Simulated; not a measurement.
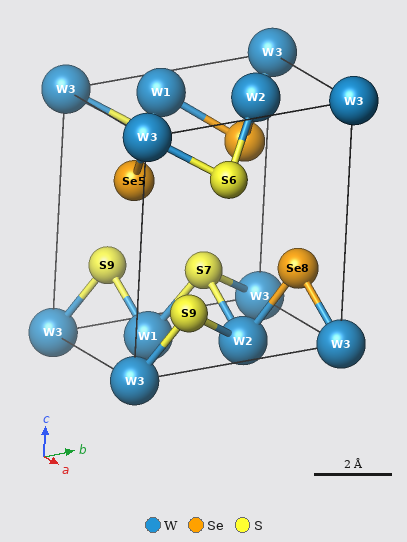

*The input geometry (ball-and-stick view of the reduced cell, seen slightly off an axis; atoms are numbered from 1 in the order of the input).*

Near neighbours in the crystal (not all of them lie inside the picture): W has 3 S at 2.39 to 2.40 Å and 3 Se at 2.52 to 2.53 Å; Se has 3 W at 2.52 to 2.53 Å; S has 3 W at 2.39 to 2.40 Å.

## WSeS: single-point calculation

- system: WSeS (P1, 9 atoms in the cell)
- method: DFT PBEsol, scalar-relativistic, plane waves, PAW, no spin polarisation

The structure derives from a Materials Project entry. It belongs to a series of runs on one base structure; here: band edges sought over the zone. Figures and captions count atoms from 1; the log counts them from 0 in places.

**The input**
```yaml
crystal:
  lattice:
    - [-0.0009668078, -5.5541912781, 0.007779196]
    - [4.8103051463, -2.7762583589, -0.0233582003]
    - [-0.0372341142, -1.8605234965, 6.5240886962]
  atoms:
    - { symbol: W, position: [0.6637547295, 0.6731498796, -0.0013999208] }
    - { symbol: W, position: [0.3401742576, 0.3302576987, -0.0005494506] }
    - { symbol: W, position: [0.9972265418, 0.9964323311, -0.0010711351] }
    - { symbol: Se, position: [0.2431449335, 0.6711919364, 0.2625250014] }
    - { symbol: Se, position: [0.91090525, 0.3373936659, 0.2571102123] }
    - { symbol: S, position: [0.5853701375, 1.0031191168, 0.2368937128] }
    - { symbol: S, position: [0.4141281547, 0.6629082137, 0.7650251794] }
    - { symbol: Se, position: [0.0903007684, 0.328767398, 0.7397838579] }
    - { symbol: S, position: [0.7488952269, -0.0032202403, 0.7599825428] }
basis:
  ecutwfc: 420
kpoints:
  mp_grid: { grid: [6, 6, 4] }
  band_path: { path: [VBM, CBM], npoints: 2 }
hamiltonian:
  xc: pbesol
scf:
  occupations: { method: gaussian, width: 0.02 }
output:
  forces: true
  stress: true
  eigenvalues: true
checkpoint:
  read: start.run
  write: ck
  compress: false
  write_wavefunctions: false
  write_every: 100000
```

Run on 2 threads of Intel Xeon (Sapphire Rapids), 192 GiB of memory available, shared host.

Command:
```bash
dft run input.yaml --threads 2 --pin off --max-ram 5120MiB --backend cpu --events-out ev --progress --plain --runs-dir out
```

**What the program printed**
```
Engine: dft, x86_64-unknown-linux-gnu
Pseudopotentials: kind: paw
Pseudopotential: W, paw, valence charge 14, recommended cutoff 420 eV (normal), W.paw
Pseudopotential: Se, paw, valence charge 16, recommended cutoff 420 eV (normal), Se.paw
Pseudopotential: S, paw, valence charge 6, recommended cutoff 420 eV (normal), S.paw
Functional definition: PBEsol
  exchange = pbesol_x
  correlation = pbesol_c
Crystal: 9 atoms, lattice volume = 174.249 Å³
Basis set: ecut = 420 eV, 3429 PW (Γ), exchange–correlation on 80×80×96 points (8 copies of the dense FFT grid, shifted against one another)
Bands: 65, of which v1, the nominal top of the filled ones, is band 54 counted from 1 (53 counted from 0)
Symmetry: 1 space group operations
Space group: P1 (ITA 1), of the structure as read, at distance tolerance 5.6e-5 Å
k-points: 76 of 144 (time reversal used)
Non-local potential: W, projectors of the file, l = 0: 3, l = 1: 2, l = 2: 2, l = 3: 1
Non-local potential: Se, projectors of the file, l = 0: 2, l = 1: 2, l = 2: 3, l = 3: 1
Non-local potential: S, projectors of the file, l = 0: 2, l = 1: 2, l = 2: 2
PAW form: soft (Blöchl's): semilocal exchange-correlation on the pseudo side does not see the compensation charge
PAW frozen core: W, regenerated for the run's functional, and the local potential with it (the file was generated under x = pbe(κ = 0.804, μ = 0.2195149727645171), c = pbe(β = 0.06672455060314922))
PAW frozen core: Se, regenerated for the run's functional, and the local potential with it (the file was generated under x = pbe(κ = 0.804, μ = 0.2195149727645171), c = pbe(β = 0.06672455060314922))
PAW frozen core: S, regenerated for the run's functional, and the local potential with it (the file was generated under x = pbe(κ = 0.804, μ = 0.2195149727645171), c = pbe(β = 0.06672455060314922))
PAW one-centre angular grid: W, 590 points (default); XC on 64 Gauss nodes
PAW one-centre angular grid: Se, 590 points (default); XC on 64 Gauss nodes
PAW one-centre angular grid: S, 110 points (default); XC on 64 Gauss nodes
Initial density: read from a saved state, or passed on in memory by an earlier SCF of this step, an earlier step, the calling program or the single point that the run made first
Stability of the state it starts from, as read at its close in the unpolarized treatment: not read negative (Ritz values of 1 − χ₀K, real part plus size of imaginary part, from 1.0 to 1.0, by its mixing steps under no symmetry)
Initial wavefunctions: pseudopotential atomic-orbital guess
Functional: x = pbesol(κ = 0.804, μ = 0.12345679012345678), c = pbesol(β = 0.046)
iter 1 solved again at ethr=5.44e-8 eV; its pass at ethr=3.10e-3 eV (dr2=5.87e-5 eV) is discarded
SCF iter   1: F=—  HF=-49703.763355 eV  |F-HF|=—  |Δ(HF+E_count)|=         —  Δρ=3.38e-7  dr2=4.38e-10  ethr=5.44e-8  ⟨swp⟩=4.0  Hψ=33778  notcnv=0
eigensolver tolerance schedule: the retry pair's looser diagonalisation over-reported the residual by 134156.34 of it (diagonalisation noise at an unbounded share of the residual, at the tolerance the schedule requests for it); recorded, not acted on — ethr = c·dr2/N_el stays at c = 1.0e-1
preconditioner: auto → Resta (q_TF=auto, 2.519 Å⁻¹)  ε∞=6.9  [insulator: Δε(μ)=1.000 eV  Ē_g=8.501 eV  σ=0.020 eV  W_gap=1.00  n_scr=42 (ndim 8)  ℏωp=20.7 eV  f_vac=0.050  D(μ)=0.00/eV (n_scr^D=0)  ε∞_Penn≈6.9]
SCF iter   2: F=-49703.763355 eV  HF=-49703.763355 eV  |F-HF|=7.28e-12  |Δ(HF+E_count)|=   9.73e-9  Δρ=2.37e-7  dr2=1.16e-10  ethr=1.00e-12  ⟨swp⟩=7.6  Hψ=21462  notcnv=0
SCF 1 converged in 2 iterations: F = -49703.763355 eV  dr2 = 1.16e-10
  greatest PAW one-centre occupation: 1.000 electrons in one spin orbital (limit 2), on the Se atom at site 3 (counted from 0), in its partial waves of l = 2
NSCF: frozen V_eff on 112 k-points
NSCF: frozen V_eff on 112 k-points
NSCF: frozen V_eff on 112 k-points
NSCF: frozen V_eff on 112 k-points
NSCF: frozen V_eff on 100 k-points
NSCF: frozen V_eff on 43 k-points
NSCF: frozen V_eff on 28 k-points
NSCF: frozen V_eff on 14 k-points
NSCF: frozen V_eff on 14 k-points
NSCF: frozen V_eff on 3 k-points
SCF converged after 2 iterations
Free energy (F): -49703.763355 eV
Harris-Foulkes:  -49703.763355 eV  (|F-HF|=7.28e-12)
Internal energy: -49703.763355 eV  (E = F + TS)
E sigma→0 (E₀):  -49703.763355 eV
Fermi energy:    12.334083 eV
--- Per-component energies (eV) ---
  E_band       = -1606.034085
  E_kinetic    = 2035.880555
  E_local      = -12386.862169  (includes V_loc(G=0)·N_el)
  E_nonlocal   = -1681.296985
  E_hartree    = 5724.258845
  E_xc         = -1397.996567
  E_vxc        = -1277.514541  (∫ρ·V_xc dr)
  E_paw        = -32665.115828  (= ΣΔE_a)
  E_vpaw       = 255.243536  (= ΣTr[D̂ρ^β])
  E_aug_tail   = -0.001994  (compensation charges beyond the density's cutoff)
  E_ewald      = -9336.505787
  E_core_change = 3.876576  (= ΣΔE_core)
  E_smearing   = -0.000000  (= −TS)
  E_closure    = -0.000000  (closes the sum)
  Σ components = -49703.763355   (vs F -49703.763355, Δ=0.00e0)
--- Forces (eV/Å), atoms counted from 1 ---
  atom   1  W      0.00410128    -0.00035321     0.00715671
  atom   2  W     -0.00196952     0.00122975    -0.00482284
  atom   3  W     -0.00621022     0.00421327    -0.00255848
  atom   4  Se    -0.00361369     0.00134562    -0.00603350
  atom   5  Se    -0.00412381    -0.00347680    -0.00908112
  atom   6  S      0.00322757    -0.00316687    -0.01237598
  atom   7  S      0.00709364    -0.00315850     0.01421630
  atom   8  Se     0.00511626     0.00150061     0.00947023
  atom   9  S     -0.00362114     0.00186608     0.00402963
  max |Σ_I F_I| component: 9.44e-7 eV/Å
--- Stress (GPa, compression-positive) ---
        0.022247      -0.012392      -0.007934
       -0.012392       0.047320      -0.007550
       -0.007934      -0.007550       0.006677
  P = ⅓ Tr σ = 0.0254 GPa (0.254 kbar)
--- Band table (eV; the first three rows and the last of 76) ---
  k-point 0: bands = ["-62.4013", "-62.3845", "-62.3833", "-36.0128", "-36.0124", "-36.0009", "-36.0005", "-35.9858", "-35.9855", "-35.9787", "-35.9786", "-35.9707", "-35.9655", "-35.9446", "-35.9442", "-35.9227", "-35.9226", "-35.9095", "-26.8176", "-26.7375", "-26.7369", "-26.7219", "-26.7074", "-26.6413", "-26.6407", "-26.5317", "-26.5311", "-3.5385", "-1.8200", "-1.0074", "-0.9489", "-0.8883", "-0.8083", "4.6158", "5.6838", "5.7054", "6.0002", "6.0415", "6.8721", "6.9174", "7.4605", "7.6224", "8.0794", "8.1182", "8.8429", "8.8869", "8.9536", "9.1085", "10.0939", "10.0988", "10.3597", "10.7881", "11.4369", "11.4689", "13.2754", "13.2758", "14.2127", "14.3202", "14.4818", "14.5477", "14.7034", "14.7405", "15.2491", "15.3648", "16.5892"]
  k-point 1: bands = ["-62.4013", "-62.3845", "-62.3833", "-36.0128", "-36.0124", "-36.0009", "-36.0005", "-35.9858", "-35.9855", "-35.9787", "-35.9786", "-35.9707", "-35.9655", "-35.9446", "-35.9442", "-35.9227", "-35.9226", "-35.9095", "-26.8176", "-26.7375", "-26.7369", "-26.7219", "-26.7074", "-26.6413", "-26.6407", "-26.5317", "-26.5311", "-3.4623", "-1.9728", "-1.0040", "-0.9499", "-0.8846", "-0.8065", "4.9778", "5.6914", "5.6972", "6.0165", "6.0259", "6.8867", "6.8969", "7.4440", "7.6474", "8.0827", "8.1096", "8.8511", "8.8726", "8.9241", "9.0781", "9.2319", "10.1062", "10.1089", "11.4472", "11.4564", "11.5489", "13.2748", "13.2758", "14.2437", "14.3031", "14.4928", "14.5442", "14.6810", "14.7107", "15.2907", "15.3589", "16.6304"]
  k-point 2: bands = ["-62.4013", "-62.3845", "-62.3833", "-36.0128", "-36.0124", "-36.0009", "-36.0005", "-35.9858", "-35.9855", "-35.9787", "-35.9786", "-35.9707", "-35.9655", "-35.9446", "-35.9442", "-35.9227", "-35.9226", "-35.9095", "-26.8176", "-26.7375", "-26.7369", "-26.7219", "-26.7074", "-26.6413", "-26.6407", "-26.5317", "-26.5311", "-3.3712", "-2.1353", "-1.0018", "-0.9513", "-0.8808", "-0.8053", "5.4385", "5.6844", "5.7066", "5.9994", "6.0403", "6.8735", "6.9032", "7.4722", "7.6436", "8.0525", "8.1335", "8.2943", "8.8411", "8.8669", "8.9853", "9.1367", "10.1150", "10.1215", "11.4361", "11.4675", "11.8339", "13.2744", "13.2754", "14.2318", "14.3480", "14.4970", "14.5402", "14.6434", "14.6937", "15.2757", "15.4013", "16.5811"]
  k-point 75: bands = ["-62.3931", "-62.3903", "-62.3858", "-36.0129", "-36.0125", "-36.0009", "-36.0004", "-35.9858", "-35.9855", "-35.9788", "-35.9787", "-35.9705", "-35.9657", "-35.9446", "-35.9442", "-35.9227", "-35.9226", "-35.9095", "-26.8551", "-26.7388", "-26.6916", "-26.6739", "-26.6700", "-26.6493", "-26.6228", "-26.5934", "-26.5725", "-2.2475", "-2.2091", "-1.5354", "-1.4535", "-1.2466", "-1.0881", "4.9116", "6.0805", "6.1132", "6.3706", "6.6930", "6.9339", "7.1544", "7.4685", "7.5368", "7.8616", "8.1294", "8.3808", "8.9875", "9.0900", "9.5307", "9.9514", "10.0641", "10.4062", "10.5109", "10.6090", "10.6933", "13.3688", "13.5480", "14.0252", "14.0619", "14.2220", "14.4934", "14.5353", "14.6135", "15.2142", "15.9553", "16.0269"]
```

**Summary**

```csv
quantity,value
outcome,converged
space group (tolerance 0.01 Å),P1 (1)
electrons treated,108
free energy,−49703.7634 eV
Fermi energy,12.334 eV
gap on the k-point mesh,1.00 eV
gap on the band path,1.00 eV
pressure,0.03 GPa
largest force (length of the vector),0.016 eV/Å
wall time,2.5 min (CPU time 4.8 min)
peak memory,0.94 GiB
```

**Remarks**

Spin–orbit coupling is left out, which matters for W.
